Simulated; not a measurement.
## Run report: MoTe$_{2}$, single-point calculation

System: MoTe$_{2}$ (9 atoms in the cell).
Method: DFT LDA, scalar-relativistic, plane waves, PAW, PAW set soft_1, no spin polarisation.

The structure derives from a Materials Project entry. Figures and captions count atoms from 1; the log counts them from 0 in places.

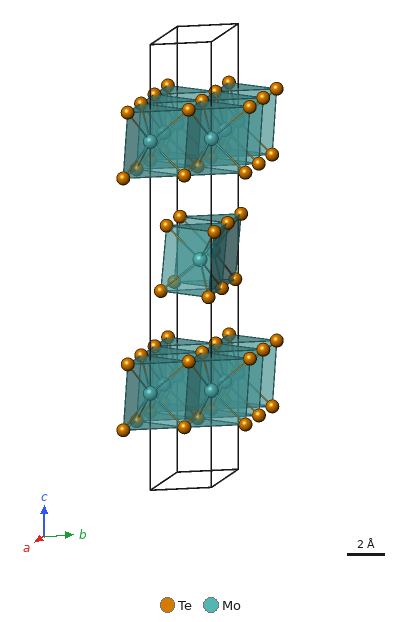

Figure 1. The input geometry (polyhedral view of the 2 × 1 repeat of the cell, with the vacuum cut short, seen slightly off an axis; polyhedra are completed across the faces of the cell). An atom can appear more than once, as a periodic image.

**Results in brief**

| quantity | value |
| --- | --- |
| outcome | converged |
| space group (tolerance 0.01 Å) | P1 (1) |
| electrons treated | 138 |
| free energy | −55494.3357 eV |
| Fermi energy | 7.662 eV |
| gap on the k-point mesh | 0.79 eV |
| pressure | 0.49 GPa |
| largest force (length of the vector) | 1.384 eV/Å |
| hardware | 4 threads of Arm Neoverse V1, 24 GiB of memory available, shared host |
| wall time | 56 s (CPU time 3.7 min) |
| peak memory | 1.2 GiB |

Warnings of the run: the PAW datasets were made with another functional; the exchange-correlation potential is rough where the density is thin.

**The input**
```yaml
crystal:
  lattice:
    - [3.4711457393, 0.0, 0.0]
    - [-1.7355728697, 3.0061003905, 0.0]
    - [0.0, 0.0, 30.2247056886]
  atoms:
    - { symbol: Te, position: [-0.0442484796, -0.0573833131, 0.9405541555] }
    - { symbol: Te, position: [0.3269805911, 0.6302473804, 0.7130078348] }
    - { symbol: Te, position: [0.3258067002, 0.6278591923, 0.1682157977] }
    - { symbol: Te, position: [0.3408599664, 0.705474141, 0.8317842023] }
    - { symbol: Te, position: [0.3396860756, 0.7030859529, 0.2869921652] }
    - { symbol: Te, position: [0.0442484796, 0.0573833131, 0.0594458445] }
    - { symbol: Mo, position: [0.0003190421, 0.0003091025, 0.7722995421] }
    - { symbol: Mo, position: [-0.0003190421, -0.0003091025, 0.2277004579] }
    - { symbol: Mo, position: [0.3333333333, 0.6666666667, 0.0] }
basis:
  ecutwfc: 420
kpoints:
  mp_grid: { grid: [9, 9, 1] }
hamiltonian:
  xc: lda
  pseudopotentials: { kind: paw, paw: { folder: soft_1 } }
scf:
  occupations: { method: gaussian, width: 0.05 }
output:
  forces: true
  stress: true
  eigenvalues: true
  write_density: true
  write_potential: true
  elf: true
  volumetric_format: npy
```

Run as:
```bash
dft run input.yaml --threads 4 --pin off --max-ram 8192MiB --backend cpu --events-out ev --progress --plain --runs-dir out
```

**Output**
```
Warning: [file] the record states the generating functional pbe (its physics header spells it `PBE`), which answers neither for hamiltonian.xc's functional nor for the lda family's — results may be inconsistent (PPs are generated against a specific XC)
Warning: [file] the record states the generating functional pbe (its physics header spells it `PBE`), which answers neither for hamiltonian.xc's functional nor for the lda family's — results may be inconsistent (PPs are generated against a specific XC)
Engine: dft, aarch64-unknown-linux-gnu
Pseudopotentials: kind: paw
Pseudopotential: Te, paw, valence charge 16, recommended cutoff 420 eV (normal), [file]
Pseudopotential: Mo, paw, valence charge 14, recommended cutoff 420 eV (normal), [file]
Functional definition: SPW92
  exchange = slater_x
  correlation = pw_c
Crystal: 9 atoms, lattice volume = 315.383 Å³
Basis set: ecut = 420 eV, 6143 PW (Γ)
Bands: 83, of which v1, the nominal top of the filled ones, is band 69 counted from 1 (68 counted from 0)
Symmetry: 1 space group operations
Space group: P1 (ITA 1), of the structure as read, at distance tolerance 6.8e-5 Å
k-points: 41 of 81 (time reversal used)
Non-local potential: Te, projectors of the file, l = 0: 2, l = 1: 2, l = 2: 2, l = 3: 1
Non-local potential: Mo, projectors of the file, l = 0: 3, l = 1: 2, l = 2: 2, l = 3: 1
PAW form: soft (Blöchl's): semilocal exchange-correlation on the pseudo side does not see the compensation charge
PAW frozen core: Te, regenerated for the run's functional, and the local potential with it (the file was generated under x = pbe(κ = 0.804, μ = 0.2195149727645171), c = pbe(β = 0.06672455060314922))
PAW frozen core: Mo, regenerated for the run's functional, and the local potential with it (the file was generated under x = pbe(κ = 0.804, μ = 0.2195149727645171), c = pbe(β = 0.06672455060314922))
PAW one-centre angular grid: Te, 590 points (default); XC on 64 Gauss nodes
PAW one-centre angular grid: Mo, 590 points (default); XC on 64 Gauss nodes
Initial density: superposition of atomic densities (neutral atoms: chi_scale 0, normalization atom)
Initial wavefunctions: pseudopotential atomic-orbital guess
Functional: x = slater, c = lda
SCF iter   1: F=—  HF=-55496.508607 eV  |F-HF|=—  |Δ(HF+E_count)|=         —  Δρ=4.14e-2  dr2=7.13e0  ethr=3.10e-3  ⟨swp⟩=10.0  Hψ=15361  notcnv=0  defer=6
preconditioner: auto → Resta (q_TF=auto, 2.377 Å⁻¹)  ε∞=5.0  [insulator: Δε(μ)=0.852 eV  Ē_g=7.724 eV  σ=0.050 eV  W_gap=1.00  n_scr=88 (ndim 8)  ℏωp=15.4 eV  f_vac=0.312  D(μ)=0.00/eV (n_scr^D=0)  ε∞_Penn≈5.0  vacuum switching on, ρ_ref=4.3e-3 e/Å³]
SCF iter   2: F=—  HF=-55494.914769 eV  |F-HF|=—  |Δ(HF+E_count)|=    1.59e0  Δρ=1.69e-2  dr2=3.46e0  ethr=3.10e-3  ⟨swp⟩=3.0  Hψ=6020  notcnv=0  defer=259
SCF iter   3: F=—  HF=-55494.492762 eV  |F-HF|=—  |Δ(HF+E_count)|=   4.22e-1  Δρ=1.21e-2  dr2=5.51e-1  ethr=2.51e-3  ⟨swp⟩=2.3  Hψ=4274  notcnv=0  defer=259
SCF iter   4: F=—  HF=-55494.362339 eV  |F-HF|=—  |Δ(HF+E_count)|=   1.30e-1  Δρ=4.51e-3  dr2=8.45e-2  ethr=4.00e-4  ⟨swp⟩=2.0  Hψ=4747  notcnv=0  defer=259
SCF iter   5: F=—  HF=-55494.337180 eV  |F-HF|=—  |Δ(HF+E_count)|=   2.52e-2  Δρ=1.09e-3  dr2=7.75e-3  ethr=6.13e-5  ⟨swp⟩=2.0  Hψ=4558  notcnv=0  defer=259
SCF iter   6: F=—  HF=-55494.335899 eV  |F-HF|=—  |Δ(HF+E_count)|=   1.28e-3  Δρ=5.23e-4  dr2=6.70e-3  ethr=5.62e-6  ⟨swp⟩=2.2  Hψ=4467  notcnv=0  defer=259
SCF iter   7: F=—  HF=-55494.335454 eV  |F-HF|=—  |Δ(HF+E_count)|=   4.45e-4  Δρ=1.21e-4  dr2=2.46e-4  ethr=4.85e-6  ⟨swp⟩=2.0  Hψ=3659  notcnv=0  defer=259
SCF iter   8: F=—  HF=-55494.335452 eV  |F-HF|=—  |Δ(HF+E_count)|=   1.83e-6  Δρ=1.33e-4  dr2=1.88e-4  ethr=1.79e-7  ⟨swp⟩=2.9  Hψ=4497  notcnv=0  defer=259
SCF iter   9: F=—  HF=-55494.335442 eV  |F-HF|=—  |Δ(HF+E_count)|=   9.87e-6  Δρ=3.61e-5  dr2=1.19e-5  ethr=1.36e-7  ⟨swp⟩=2.0  Hψ=3741  notcnv=0  defer=259
SCF iter  10: F=—  HF=-55494.335652 eV  |F-HF|=—  |Δ(HF+E_count)|=   2.10e-4  Δρ=1.03e-5  dr2=1.01e-6  ethr=8.64e-9  ⟨swp⟩=2.0  Hψ=4132  notcnv=0  defer=259
SCF iter  11: F=—  HF=-55494.335652 eV  |F-HF|=—  |Δ(HF+E_count)|=   1.26e-7  Δρ=4.42e-6  dr2=1.58e-7  ethr=7.29e-10  ⟨swp⟩=2.1  Hψ=4527  notcnv=0  defer=259
SCF iter  12: F=—  HF=-55494.335652 eV  |F-HF|=—  |Δ(HF+E_count)|=   1.08e-8  Δρ=3.94e-6  dr2=1.80e-7  ethr=7.25e-11  ⟨swp⟩=21.0  Hψ=28127  notcnv=0
SCF iter  13: F=-55494.335652 eV  HF=-55494.335652 eV  |F-HF|=1.54e-8  |Δ(HF+E_count)|=   1.49e-8  Δρ=1.47e-6  dr2=1.87e-8  ethr=7.25e-11  ⟨swp⟩=8.0  Hψ=21587  notcnv=0
SCF 1 converged in 13 iterations: F = -55494.335652 eV  dr2 = 1.87e-8
  greatest PAW one-centre occupation: 0.999 electrons in one spin orbital (limit 2), on the Te atom at site 5 (counted from 0), in its partial waves of l = 2
```

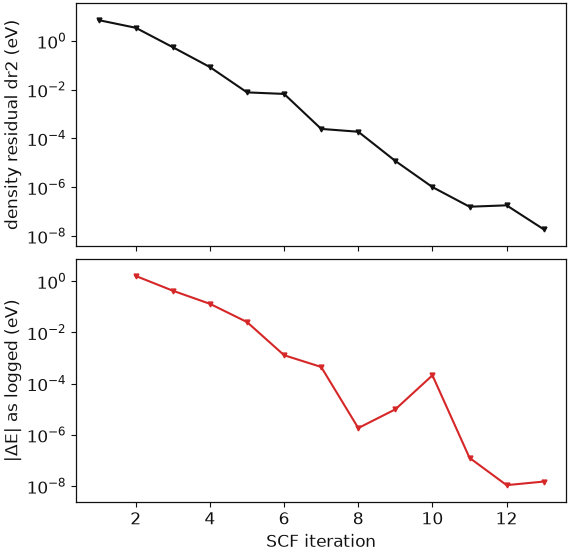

Figure 2. Convergence of the self-consistent field: density residual dr2 and size of the energy change against the SCF iteration. The residual falls almost steadily, with no more than small rises.

```
WARN: The output density's exchange-correlation potential varies sharply where the density is thin. Do not read a vacuum level from v_tot or v_xc, or from such a field of the output density. On a cell that repeats whose density bears no net charge and no dipole along the vacuum's axis use v_es (v_loc + v_h of the components); under efield.dipole_correction with no amplitude use v_es + v_field, which holds any external_charges[].barrier, or the levels of the report's work_function block, which leave it out; under a non-zero efield.amplitude the vacuum is tilted and has no level; on a cell that repeats and bears such a dipole with no correction it is tilted too, and efield.dipole_correction with no amplitude gives each side of its ramp a level where efield: is served; in a cell that repeats whose density bears a net charge (total_charge, or a fill off its count) it is curved and has none; of a slab under crystal.periodic whose density bears no net charge use v_es, which has a level on each side, short of where the two are joined; of another it falls or rises all the way out and has none; of a slab beside external_charges read slab_vacuum_level instead, which it has where they leave it neutral. The grid or the basis barely resolves most such structure, and the values can differ between equally converged runs; as a rule a tighter scf.convergence.dr2_threshold does not remove it. Where the density itself ripples (under the LDA too) a higher basis.ecutwfc lessens it. The files hold the spikes' plane waves up to the density's cutoff. Files: v_tot_of_output_density and the like, and their columns of v_z.tsv (output.write_potential); v_xc_of_output_density and the like, and their columns of v_comp_z.tsv (output.write_potential_components). Measured: with its Gaussian average of σ = 0.25 Å subtracted twice, the exchange-correlation potential is over 0.1 eV at 17 of the grid points where the equally averaged density (valence and model cores) is under 1e-3 e/Å³, and 0.147 eV at the most among them, at an averaged density of 7.6e-6 e/Å³. The input density's (outcome.potential() and, of a run that writes arrays, v_tot and v_xc) is over 0.1 eV, so measured, at 18 points of its own thin density, 0.148 eV at the most. See output.write_potential in the manual, Limitations
SCF converged after 13 iterations
Free energy (F): -55494.335652 eV
Harris-Foulkes:  -55494.335652 eV  (|F-HF|=1.54e-8)
Internal energy: -55494.335652 eV  (E = F + TS)
E sigma→0 (E₀):  -55494.335652 eV
Fermi energy:    7.662244 eV
--- Per-component energies (eV) ---
  E_band       = -2433.744564
  E_kinetic    = 2320.550558
  E_local      = -104352.843659  (includes V_loc(G=0)·N_el)
  E_nonlocal   = 897.831568
  E_hartree    = 51435.029347
  E_xc         = -1261.629651
  E_vxc        = -1278.829395  (∫ρ·V_xc dr)
  E_paw        = -36419.395434  (= ΣΔE_a)
  E_vpaw       = -2890.520843  (= ΣTr[D̂ρ^β])
  E_aug_tail   = 0.000576  (compensation charges beyond the density's cutoff)
  E_ewald      = 31880.630745
  E_core_change = 5.490300  (= ΣΔE_core)
  E_smearing   = -0.000000  (= −TS)
  E_closure    = -0.000000  (closes the sum)
  Σ components = -55494.335652   (vs F -55494.335652, Δ=0.00e0)
--- Forces (eV/Å), atoms counted from 1 ---
  atom   1  Te     0.45979088     1.03116827    -0.25138800
  atom   2  Te    -0.22520058     0.80834352    -0.12516474
  atom   3  Te    -0.22363727     0.86774383    -0.12410769
  atom   4  Te     0.32734793    -0.73271652     0.11540415
  atom   5  Te     0.32399355    -0.69248729     0.11558795
  atom   6  Te    -0.25918171    -1.32807122     0.29210504
  atom   7  Mo    -0.10506471    -0.12244489    -0.00022336
  atom   8  Mo    -0.09843701    -0.11496930     0.02151853
  atom   9  Mo    -0.19961016     0.28343280    -0.04374426
  max |Σ_I F_I| component: 1.24e-5 eV/Å
--- Stress (GPa, compression-positive) ---
        0.236191      -0.001769       0.363886
       -0.001769       0.216021      -4.607105
        0.363886      -4.607105       1.013118
  P = ⅓ Tr σ = 0.4884 GPa (4.884 kbar)
--- Band table (eV; the first three rows and the last of 41) ---
  k-point 0: bands = ["-53.3950", "-53.3948", "-53.3936", "-29.3878", "-29.3802", "-29.3678", "-29.3664", "-29.3631", "-29.3626", "-29.3607", "-29.3581", "-29.3431", "-29.3414", "-29.3411", "-29.3404", "-29.3229", "-29.3185", "-29.3041", "-29.3014", "-29.3003", "-29.2983", "-29.2922", "-29.2898", "-29.2896", "-29.2853", "-29.2779", "-29.2778", "-29.2751", "-29.2725", "-29.2678", "-29.2661", "-29.2502", "-29.2495", "-27.6491", "-27.6479", "-27.6467", "-27.4511", "-27.4490", "-27.4472", "-27.4466", "-27.4461", "-27.4456", "-6.0429", "-5.9048", "-5.7608", "-5.1106", "-4.8759", "-4.7003", "1.2989", "1.7737", "2.3294", "4.2364", "5.0140", "5.3275", "5.3647", "5.3843", "5.3894", "5.4432", "5.4821", "5.9908", "6.0448", "6.1900", "6.2016", "6.2178", "6.2232", "6.2738", "6.4304", "7.1583", "7.2482", "10.1771", "10.2170", "10.2741", "10.2867", "10.3191", "10.3345", "10.5673", "10.5864", "10.7187", "10.7366", "10.8148", "10.8659", "11.4732", "11.6910"]
  k-point 1: bands = ["-53.3936", "-53.3935", "-53.3923", "-29.3873", "-29.3773", "-29.3693", "-29.3636", "-29.3621", "-29.3620", "-29.3582", "-29.3551", "-29.3446", "-29.3424", "-29.3382", "-29.3381", "-29.3251", "-29.3195", "-29.3059", "-29.3037", "-29.3006", "-29.2991", "-29.2914", "-29.2908", "-29.2905", "-29.2839", "-29.2805", "-29.2779", "-29.2744", "-29.2720", "-29.2698", "-29.2666", "-29.2489", "-29.2479", "-27.6393", "-27.6378", "-27.6366", "-27.4702", "-27.4683", "-27.4665", "-27.4505", "-27.4499", "-27.4494", "-5.8611", "-5.7244", "-5.5806", "-4.9771", "-4.7495", "-4.5810", "1.4956", "1.9609", "2.5176", "4.1232", "4.7759", "4.9618", "5.0583", "5.1146", "5.4205", "5.5050", "5.5363", "5.5581", "5.9530", "5.9872", "6.0024", "6.0378", "6.1769", "6.3968", "6.4563", "7.0402", "7.2658", "9.5111", "9.6210", "9.6676", "9.8400", "9.8725", "9.9474", "10.0483", "10.1878", "10.2942", "10.4792", "10.6000", "10.7578", "11.7149", "11.9386"]
  k-point 2: bands = ["-53.3903", "-53.3901", "-53.3889", "-29.3889", "-29.3719", "-29.3697", "-29.3630", "-29.3629", "-29.3563", "-29.3508", "-29.3476", "-29.3472", "-29.3453", "-29.3309", "-29.3308", "-29.3303", "-29.3217", "-29.3099", "-29.3089", "-29.3018", "-29.3007", "-29.2938", "-29.2933", "-29.2886", "-29.2871", "-29.2800", "-29.2794", "-29.2751", "-29.2698", "-29.2695", "-29.2677", "-29.2453", "-29.2440", "-27.6147", "-27.6126", "-27.6115", "-27.5189", "-27.5175", "-27.5156", "-27.4597", "-27.4590", "-27.4584", "-5.3436", "-5.2132", "-5.0720", "-4.5984", "-4.3933", "-4.2470", "2.0002", "2.4159", "2.9481", "3.7374", "3.9737", "4.0787", "4.1450", "4.3416", "4.5010", "5.3777", "5.4487", "5.4597", "5.6346", "5.8713", "5.9746", "5.9965", "6.0358", "6.1643", "6.2824", "6.4347", "6.7164", "8.5863", "8.7422", "8.9782", "9.2224", "9.3866", "9.4086", "9.5470", "9.6174", "9.8870", "10.5861", "10.7727", "10.9379", "12.2722", "12.4726"]
  k-point 40: bands = ["-53.3845", "-53.3843", "-53.3831", "-29.3965", "-29.3712", "-29.3689", "-29.3685", "-29.3622", "-29.3500", "-29.3457", "-29.3442", "-29.3388", "-29.3388", "-29.3358", "-29.3248", "-29.3246", "-29.3213", "-29.3117", "-29.3108", "-29.3084", "-29.3046", "-29.2979", "-29.2963", "-29.2866", "-29.2850", "-29.2828", "-29.2754", "-29.2747", "-29.2724", "-29.2660", "-29.2636", "-29.2386", "-29.2380", "-27.5937", "-27.5905", "-27.5901", "-27.5695", "-27.5686", "-27.5672", "-27.4872", "-27.4866", "-27.4848", "-4.1220", "-4.0297", "-3.9231", "-3.7313", "-3.6072", "-3.5331", "1.9099", "2.0359", "2.1329", "2.5840", "2.6733", "2.7360", "3.3410", "3.6465", "3.9150", "4.3243", "4.5008", "4.6228", "5.2670", "5.4021", "5.4651", "5.6000", "5.6276", "5.7168", "6.6878", "6.7367", "6.8219", "8.2813", "8.5136", "8.7367", "8.8516", "8.8665", "8.9458", "9.4821", "9.8373", "10.1252", "10.2981", "10.7032", "11.1978", "11.9574", "12.3603"]
```

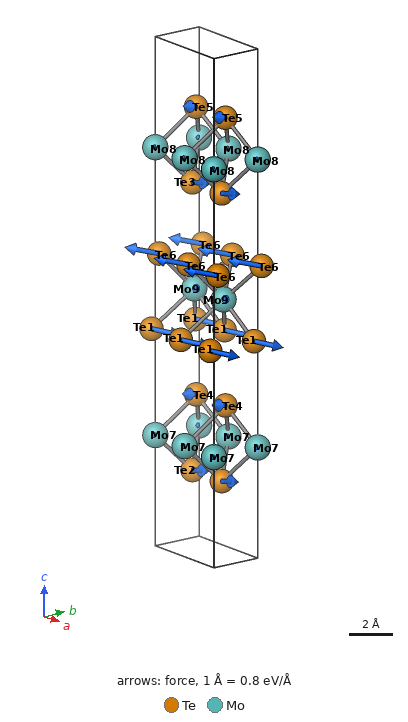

Figure 3. Forces on the atoms as blue arrows (ball-and-stick view of the 2 × 1 repeat of the cell, with the vacuum cut short, seen slightly off an axis; atoms are numbered from 1 in the order of the input). The largest act on Te6 (1.38 eV/Å); Te1 (1.16 eV/Å); Te3 (0.90 eV/Å); Te2 (0.85 eV/Å), among others. The geometry is not a stationary point of this energy.

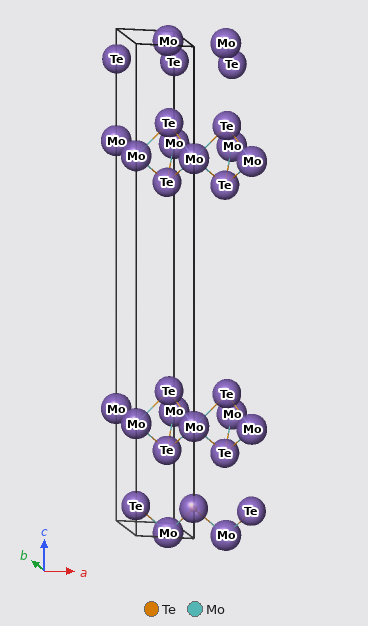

Figure 4. Isosurface of the valence pseudo-density at 1 e/Å³ (purple), seen slightly off an axis. Sticks mark near contacts. The outline is the cell set on symmetry axes. At this value the density breaks into separate islands; it holds about 65 % of the electrons treated as valence (semicore included). It is pinched off along the Te–Mo (2.57 Å), Te–Mo (2.61 Å), Te–Mo (2.67 Å) and Te–Mo (2.71 Å) contacts. On the grid the lowest density along these lines, outside the cores, is 0.57 e/Å³ (Te–Mo, 2.57 Å), 0.54 e/Å³ (Te–Mo, 2.61 Å), 0.48 e/Å³ (Te–Mo, 2.67 Å) and 0.45 e/Å³ (Te–Mo, 2.71 Å). Core electrons are frozen (PAW), so the fields are smoothed inside the atomic spheres.

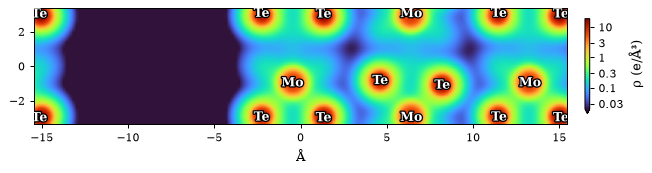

Figure 5. Valence charge density (pseudo) on the (110) plane of the conventional cell. Te–Mo (2.60 Å): ρ is about 0.55 e/Å³ halfway. Te–Mo (2.68 Å): ρ is about 0.48 e/Å³ halfway. Te–Mo (2.71 Å): the density is about 0.45 e/Å³ at the midpoint. Te–Mo (2.79 Å): ρ is about 0.4 e/Å³ halfway. The density dies away to nearly zero in the voids.
